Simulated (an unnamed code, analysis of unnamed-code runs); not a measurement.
# MgH2 (P4_2/mnm):Ni_Mg, thermodynamic levels from a 72-atom cell

Wanted: the transition levels of a substitutional impurity in MgH2 (P4_2/mnm), from a cell of 72 host atoms with 1 Mg taken out and 1 Ni put in.

Calculated with the unnamed code; place-levels on PBEsol+U runs: charge-transition levels and formation energies with image-charge correction and potential alignment at the atomic sites.

## Step 1: Set-up

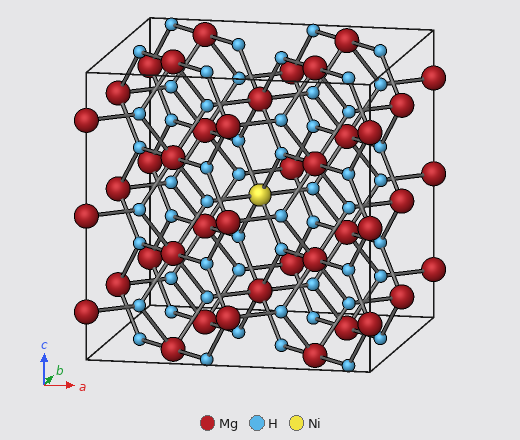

The starting structure, seen slightly off an axis (magnesium red, hydrogen blue, nickel yellow). Some periodic images of atoms are drawn too.

The cell holds 72 atoms: 23 Mg, 48 H and 1 Ni. Its edges and angles: a = 8.954 Å, b = 8.954 Å, c = 9.023 Å, α = 90.0°, β = 90.0°, γ = 90.0°. It derives from MgH2 (space group P4_2/mnm). Nearest the centre at fractional (0.500, 0.500, 0.667): Ni68 at 0.00 Å, H71 at 1.93 Å, H15 at 1.93 Å, H28 at 1.95 Å, H48 at 1.95 Å, H34 at 1.95 Å, H54 at 1.95 Å, Mg62 at 3.01 Å.

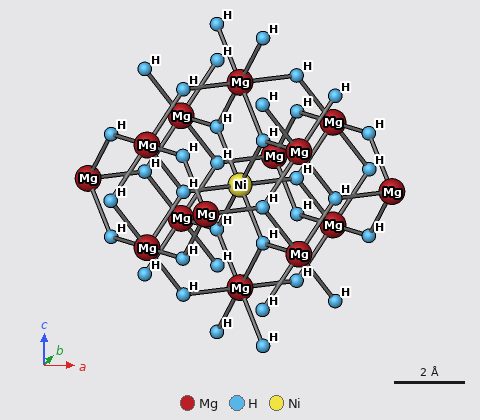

The atoms within 5 Å of the centre.

Known beforehand: the electronic dielectric constant, (4.16, 4.16, 4.21), and the static one, (11.89, 11.89, 8.50), computed on the host (DFPT, PBEsol).

The cell's shortest repeat is 9.0 Å.

## Step 2: What was run first

A transition level is the Fermi level at which two charge states cost the same, so each charge needs its own total energy, at its own relaxed structure.

Each atom starts 0.05 Å or so off its site in a random direction: a symmetric start keeps its symmetry, and would miss off-centre moves and Jahn–Teller distortions. Forces are taken at the zone centre alone. The cell holds 1 electron fewer than the neutral one, with a uniform background that keeps it neutral on the whole. The electron count is odd, so at least one spin is unpaired; this run locks the moment at 1 μB.

The sampling was tested on the host first: at the k-points planned (1x1x1 Gamma-centred) its energy lies 0.018 eV an atom from the dense-mesh value, under the bound of 0.02 eV set for this test; that bounds the host's error, not the defect's.

One state's input; the others differ in charge, spin, start and seed, and in occupations where the table says so.

Input file qp1_M1.relax_smeared/input.yaml:

```yaml
crystal:
  lattice:
    - [8.95437022, 0.0, 0.0]
    - [0.0, 8.95437022, 0.0]
    - [0.0, 0.0, 9.02322211]
  atoms:
    - { symbol: Mg, position: [0.25, 0.25, 0.16666667] }
    - { symbol: Mg, position: [0.0, 0.0, 0.0] }
[... 4 atom lines left out ...]
    - { symbol: Mg, position: [0.25, 0.25, 0.5] }
[... 5 atom lines left out ...]
    - { symbol: Mg, position: [0.25, 0.25, 0.83333333] }
[... 1 atom line left out ...]
    - { symbol: H, position: [0.34777188, 0.34777188, 0.66666667] }
[... 9 atom lines left out ...]
    - { symbol: Mg, position: [0.25, 0.75, 0.5] }
[... 2 atom lines left out ...]
    - { symbol: H, position: [0.40222812, 0.59777188, 0.5] }
[... 2 atom lines left out ...]
    - { symbol: Mg, position: [0.25, 0.75, 0.83333333] }
[... 1 atom line left out ...]
    - { symbol: H, position: [0.34777188, 0.84777188, 0.66666667] }
    - { symbol: H, position: [0.40222812, 0.59777188, 0.83333333] }
    - { symbol: H, position: [0.15222812, 0.65222812, 0.66666667] }
[... 7 atom lines left out ...]
    - { symbol: Mg, position: [0.75, 0.25, 0.5] }
[... 4 atom lines left out ...]
    - { symbol: H, position: [0.59777188, 0.40222812, 0.5] }
    - { symbol: Mg, position: [0.75, 0.25, 0.83333333] }
[... 1 atom line left out ...]
    - { symbol: H, position: [0.84777188, 0.34777188, 0.66666667] }
[... 1 atom line left out ...]
    - { symbol: H, position: [0.65222812, 0.15222812, 0.66666667] }
    - { symbol: H, position: [0.59777188, 0.40222812, 0.83333333] }
[... 1 atom line left out ...]
    - { symbol: Mg, position: [0.5, 0.5, 0.0] }
[... 4 atom lines left out ...]
    - { symbol: Mg, position: [0.75, 0.75, 0.5] }
    - { symbol: Mg, position: [0.5, 0.5, 0.33333333] }
[... 5 atom lines left out ...]
    - { symbol: Ni, position: [0.5, 0.5, 0.66666667], spin: 1.0 }
[... 2 atom lines left out ...]
    - { symbol: H, position: [0.65222812, 0.65222812, 0.66666667] }
    - { symbol: H, position: [0.59777188, 0.90222812, 0.83333333] }
  host:
    repeats: [2, 2, 3]
    atoms:
      - { symbol: Mg, position: [0.5, 0.5, 0.5] }
      - { symbol: Mg, position: [0.0, 0.0, 0.0] }
      - { symbol: H, position: [0.69554375, 0.69554375, 0.0] }
      - { symbol: H, position: [0.80445625, 0.19554375, 0.5] }
      - { symbol: H, position: [0.30445625, 0.30445625, 0.0] }
      - { symbol: H, position: [0.19554375, 0.80445625, 0.5] }
total_charge: 1
basis:
  ecutwfc: 420
  xc_grid: 2
hamiltonian:
  xc: pbesol
  hubbard: { sites: [{ species: Ni, l: d, u_eff: 4.0 }] }
kpoints:
  mp_grid: { grid: [1, 1, 1] }
magnetization:
  spin_polarized: true
  initial_magnetization: 1
  spin_locking: { lock_magnetization: hard }
scf:
  occupations: { method: fermi_dirac, width: 0.01 }
  max_iter: 80
output:
  forces: true
  charged_corrections:
    epsilon: [4.16, 4.16, 4.21]
    static_epsilon: [11.89, 11.89, 8.5]
    defect_position: [0.5, 0.5, 0.666667]
relax:
  f_tol: 0.01
  max_steps: 80
  random_displacement: { amplitude: 0.05, seed: 9596 }
checkpoint:
  write: "../qp1_M1.relax_smeared.run"
  compress: false
  write_wavefunctions: true
  write_every: 100000
```

The run is started by

```bash
dft run input.yaml --threads 4 --pin off --max-ram 7536MiB --backend cpu --events-out ev --progress --plain --runs-dir out
```

The run of this state that the levels use, under PBEsol+U (4 eV):

Input file qp1_M1.point/input.yaml:

```yaml
crystal:
  checkpoint: "../qp1_M1.relax_smeared.run"
  host: checkpoint
total_charge: 1
basis:
  ecutwfc: 420
  xc_grid: 2
hamiltonian:
  xc: pbesol
  hubbard: { sites: [{ species: Ni, l: d, u_eff: 4.0 }] }
kpoints:
  mp_grid: { grid: [1, 1, 1] }
magnetization:
  spin_polarized: true
  initial_magnetization: 1
  spin_locking: { lock_magnetization: hard }
scf:
  occupations: { method: fermi_dirac, width: 0.01 }
  max_iter: 80
output:
  forces: true
  eigenvalues: true
  charged_corrections:
    epsilon: [4.16, 4.16, 4.21]
    static_epsilon: [11.89, 11.89, 8.5]
    defect_position: [0.5, 0.5, 0.666667]
  eigenstates: { localisation: true }
  populations: true
  efg: {}
checkpoint:
  read: "../qp1_M1.relax_smeared.run"
  write: "../qp1_M1.point.run"
  compress: false
  write_wavefunctions: false
  write_every: 100000
```

Relaxations under PBEsol+U (4 eV) (U: Ni d 4.0 eV) at the zone centre alone; times on 4 threads of Arm Neoverse V2, shared host:

```csv
charge,moment (μB),occupations,outcome,steps,largest displacement against the far atoms (Å),time
0,0,fermi-dirac,converged,9,0.40,29 s
0,2,fermi-dirac,converged,5,0.24,48 s
+1,1,fermi-dirac,converged,14,0.45,1.9 min
+1,3,fermi-dirac,converged,18,0.75,3.8 min
```

Single points under PBEsol+U (4 eV) (U: Ni d 4.0 eV) at the zone centre alone; times on 4 threads of Arm Neoverse V2, shared host:

```csv
charge,moment (μB),occupations,outcome,time
0,0,fermi-dirac,converged,2.7 s
0,2,fermi-dirac,converged,12 s
+1,1,fermi-dirac,converged,9.7 s
+1,3,fermi-dirac,converged,9.7 s
```

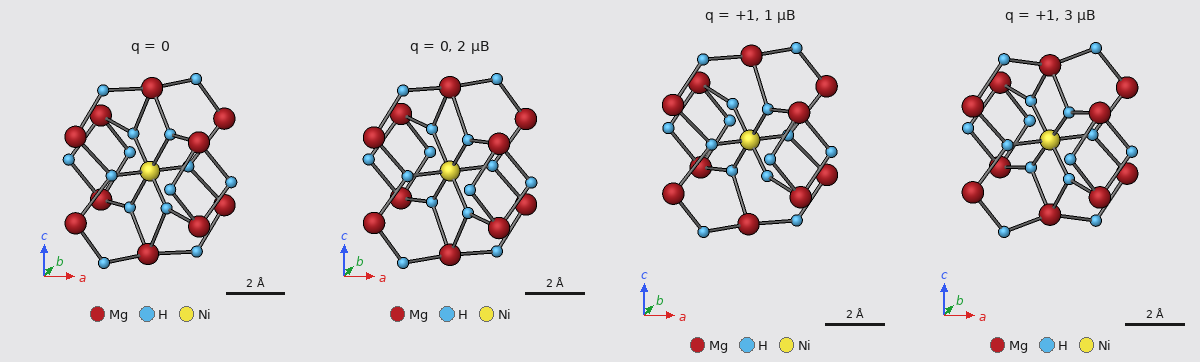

The structures near the centre after relaxation with PBEsol+U (4 eV), by charge.

Distances (Å) from Ni68 to the nearest atoms after relaxation with PBEsol+U (4 eV):

```csv
charge,moment (μB),1.,2.,3.,4.,5.,6.
0,0,H 1.57,H 1.57,H 1.57,H 1.57,H 1.98,H 2.00
0,2,H 1.72,H 1.72,H 1.72,H 1.72,H 1.72,H 1.73
+1,1,H 1.54,H 1.54,H 1.55,H 1.55,H 1.71,H 1.71
+1,3,H 1.68,H 1.68,H 1.68,H 1.68,H 1.72,H 1.72
```

## Step 3: Placing the levels, PBEsol+U

A charged cell interacts with its images and the background, and its potential has another zero than the host's. place-levels removes the first by a point-charge model, screened by the static dielectric constant since the ions have relaxed around the charge, and the second by comparing potentials at atoms far from the defect.

The host is a run of the defect-free crystal in the same cutoffs, grids and k-points, so that basis and sampling errors cancel in part in the differences. Its band edges come from a run of the primitive cell that searches the zone for them. The host is run in a cell of 18 atoms on a matching mesh.

Input file levels.point.yaml:

```yaml
host:
  run: host.point.run
  levels_from: { run: edges.point.run }
states: [q0.point.run, q0_M2.point.run, qp1_M1.point.run, qp1_M3.point.run]
geometry_from:
  q0.point.run: q0.relax_smeared.run
  q0_M2.point.run: q0_M2.relax_smeared.run
  qp1_M1.point.run: qp1_M1.relax_smeared.run
  qp1_M3.point.run: qp1_M3.relax_smeared.run
  host.point.run: host.relax.run
epsilon: [4.16, 4.16, 4.21]
static_epsilon: [11.89, 11.89, 8.5]
vertical:
  - { from: qp1_M1.point.run, to: qp1_M1.point_neutral.run }
  - { from: qp1_M3.point.run, to: qp1_M3.point_neutral.run }
```

The run is started by

```bash
dft place-levels levels.point.yaml -- --threads 4 --pin off --max-ram 7536MiB
```

Numbers of over 12 decimals in the logs are rounded to 6 here.

Log:

```text
[... repeated set-up lines and file paths are left out, and long positions are rounded to six places ...]
(+1/0) 1.424 eV above the valence edge, 2.049 eV under the conduction edge
vertical +1 to 0: no energy, since no alignment is typed
  the change from vertical[0].from (qp1_M1.point.run) to vertical[0].to (qp1_M1.point_neutral.run): by its spins about the atoms it stands at 0.500 0.500 0.667, with an rms radius of about 2.1 Å (1.2 1.2 1.3 Å across the planes of the cell's vectors); [...]
vertical +1 to 0: no energy, since no alignment is typed
  the change from vertical[1].from (qp1_M3.point.run) to vertical[1].to (qp1_M3.point_neutral.run): by its potential at epsilon [4.16, 4.16, 4.21] it stands at 0.499 0.500 0.167, with an rms radius of about 3.7 Å (1.3 1.3 3.2 Å across the planes of the cell's [...]
  edges by pbesol of host.levels_from (edges.point.run), its mesh sampled to repeats of 26.86 Å (the valence edge +0.430 eV and the conduction edge -0.941 eV from those of the host's own run), gap 3.473 eV; the host is sampled to repeats of 8.95 Å
  the defect's cells are sampled to repeats of 8.95 Å, like sampling
  charge +1: -50545.5592 eV with its correction of +0.230 eV, at epsilon [11.89, 11.89, 8.5], aligned at sites: +0.0178 eV, mean over 37 atomic sites at or beyond 4.48 Å from the defect at [0.5000, 0.5000, 0.6667], with -0.005596 for the charge's moments and [...]
  charge 0: +0.000 eV for its dipole among its images, +0.000 omitted
  charge +1: states[3] (qp1_M3.point.run) stands 1.690 eV higher, with a moment of 3.00 μB against 1.00
  charge 0: states[0] (q0.point.run) stands 0.530 eV higher, with a moment of 0.00 μB against 2.00
  of states[2] (qp1_M1.point.run): its only k-point is the zone centre, where a defect's energies can be off by tenths of an eV or more: see "From the zone centre to a mesh" in the quickstart; [...]
  of states[1] (q0_M2.point.run): its only k-point is the zone centre, where a defect's energies can be off by tenths of an eV or more: see "From the zone centre to a mesh" in the quickstart; [...]
  of states[3] (qp1_M3.point.run): it parts from the run at its places by a charge that spreads by about 3.2 Å along one vector (1.6 Å or more is wide), by its potential at epsilon [4.16, 4.16, 4.21], taken for that of held ions (one typed too small widens [...]
  of states[0] (q0.point.run): its only k-point is the zone centre, where a defect's energies can be off by tenths of an eV or more: see "From the zone centre to a mesh" in the quickstart; [...]
  of vertical[0].from (qp1_M1.point.run): its only k-point is the zone centre, where a defect's energies can be off by tenths of an eV or more: see "From the zone centre to a mesh" in the quickstart; [...]
  of vertical[0].to (qp1_M1.point_neutral.run): its only k-point is the zone centre, where a defect's energies can be off by tenths of an eV or more: see "From the zone centre to a mesh" in the quickstart; [...]
  of vertical[1].from (qp1_M3.point.run): its only k-point is the zone centre, where a defect's energies can be off by tenths of an eV or more: see "From the zone centre to a mesh" in the quickstart; [...]
  vertical[1].to (qp1_M3.point_neutral.run): levels filled in part (TS 0.034 eV): its energy is of no whole electron's
  of vertical[1].to (qp1_M3.point_neutral.run): its only k-point is the zone centre, where a defect's energies can be off by tenths of an eV or more: see "From the zone centre to a mesh" in the quickstart; [...]
```

The job ended after 0.38 s (4 threads of Arm Neoverse V2, shared host).

Levels between the charges placed, in eV above the valence top:

```csv
,gap (eV),(+1/0)
PBEsol+U,3.47,1.42
```

Corrections by state:

```csv
charge,moment (μB),image terms and alignment (eV),band filling (eV),ε used,"over the lowest of its charge, as the program ranks them, band filling apart (eV)"
+1,1.0,0.230,-,"principal values (8.50, 11.89, 11.89)",0.000
0,2.0,0.000,-,-,0.000
+1,3.0,0.327,-,"principal values (8.50, 11.89, 11.89)",1.690
0,0.0,0.000,-,-,0.530
```

The charged structures listed were also run neutral, and place-levels reads from each pair, by the potential or the spins, how wide the charge is by which they differ; that can be the carrier of either run.

```csv
charge,rms radius (Å),spread where it is widest against the cell (Å),wide from (Å),reading
+1,2.1,1.31,1.56,narrow
```

The neutral runs of these pairs need not share the spin of the lowest neutral state, and very wide values only mean spread over the cell.

From the program's caveats on the states, each cut to its opening words:

- charge +1 (1 μB), 0 (2 μB), +1 (3 μB), 0: its only k-point is the zone centre, where a defect's energies can be off by tenths of an eV or more
- charge +1 (1 μB): its alignment with the host at atomic sites is doubtful: the mean over the far sites moves by +0.0591 eV from their farther parts to their nearer, more than [...]
- charge +1 (1 μB): its displacements don't fall off away from the defect: farther atoms stand 0.026 Å off the host's places
- charge +1 (1 μB), 0 (2 μB), +1 (3 μB): flagged: stability check not made
- charge 0 (2 μB): its displacements don't fall off away from the defect: farther atoms stand 0.012 Å off the host's places
- charge +1 (3 μB): it parts from the run at its places by a charge that spreads by about 3.2 Å along one vector (1.6 Å or more is wide), by its potential at epsilon [4.16, 4.16, [...]
- charge +1 (3 μB): its alignment with the host at atomic sites is doubtful: the mean over the far sites moves by -0.3082 eV from their farther parts to their nearer, more than [...]
- charge +1 (3 μB): the far atoms show a dipole or second moment of the defect's charge, for which the correction takes or leaves out 0.263 eV: further moments aren't read, and [...]
- charge +1 (3 μB): its moments differ from the host's by 2.4 Bohr magnetons in all (their sizes sum to 2.4), and by over 0.25 at 2 of the sites, 2 far from the defect: check that [...]
- charge +1 (3 μB): its displacements don't fall off away from the defect: farther atoms stand 0.019 Å off the host's places
- charge 0: its displacements don't fall off away from the defect: farther atoms stand 0.029 Å off the host's places

The charge transition levels (eV, zero at the valence-band top of the host):

```csv
,conduction bottom,valence top
Ni_Mg,3.47,0.00
```

```csv
,level,energy (eV)
Ni_Mg,(+1/0),1.42
```

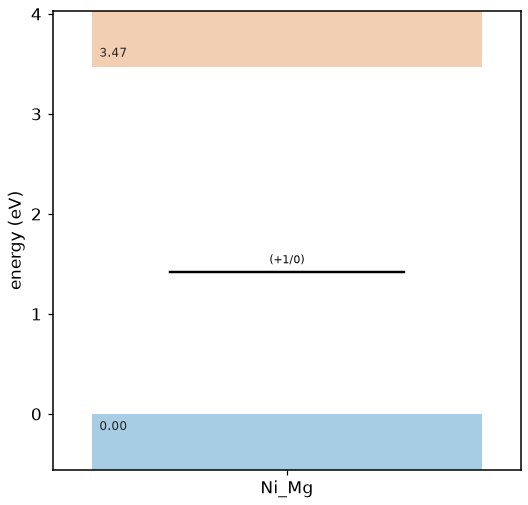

Charge transition levels. Shaded: valence and conduction bands.

## Step 4: Another choice

The levels are placed again with one choice changed, to see how much they rest on it.

levels.try1.yaml is levels.point.yaml with these lines changed:

```diff
-epsilon: [4.16, 4.16, 4.21]
-static_epsilon: [11.89, 11.89, 8.5]
+epsilon: 500.0
+static_epsilon: 500.0
```

The run is started by

```bash
dft place-levels levels.try1.yaml -- --threads 4 --pin off --max-ram 7536MiB
```

Log:

```text
(+1/0) 1.540 eV above the valence edge, 1.933 eV under the conduction edge
vertical +1 to 0: no energy, since no alignment is typed
vertical +1 to 0: no energy, since no alignment is typed
[...]
[... the lines on each state left out ...]
```

The job ended after 0.38 s (4 threads of Arm Neoverse V2, shared host).

The change: a very large dielectric constant, which removes the point-charge term and changes the alignment.

Levels in eV above the valence top; the changed ones are not the defect's:

```csv
,gap (eV),(+1/0)
changed,3.47,1.54
as set up,3.47,1.42
```

The largest shift is 0.12 eV.

## Step 5: What came out

```yaml
gap_of_the_host: 3.47 eV (PBEsol+U)
level_plus_1_over_0: 1.42 eV above the valence top
lowest_of_the_charges_placed_just_above_the_valence_top_0p02_ev: +1
lowest_of_the_charges_placed_just_below_the_conduction_bottom_0p02_ev: 0
```

Of the charges placed (0 and +1), the lowest changes at 1.42 eV (+1/0) above the valence top, in a gap of 3.47 eV. Charges above +1 and below 0 were not placed, so these runs say nothing of levels that involve them. States placed: +1 at 1 μB and 3 μB; 0 at 2 μB and 0 μB. Other spin states or structures, where not listed, weren't placed. The program doubts the alignment of potentials for at least one state, a sign that the cell is small. What this leaves open: sampling at the zone centre alone can move energies of charged and open-shell states by tenths of an eV or more in cells of this size; the images are only 9.0 Å apart; the impurity's levels and spin depend on the U chosen (Ni d 4.0 eV).

[Logs are printed without paths, hosts, clocks, repeated set-up lines and the standing remarks that a program may print on its own settings, such as how far it seeks lower states.]

[Hosts, paths, dates, database ids (printed as entryN), source tags and the programs' standing remarks are cut or masked in the printed files.]

[Where a table of states has a column of steps, it counts the stored structures, which are thinned; the runs took as many ionic steps or more.]

[A defect's name tells the site on which it was built; relaxed atoms can leave that site.]

[For some hosts the program warned that the k-mesh of the response run may be too coarse for force constants and the static dielectric constant; such warnings are not shown here.]
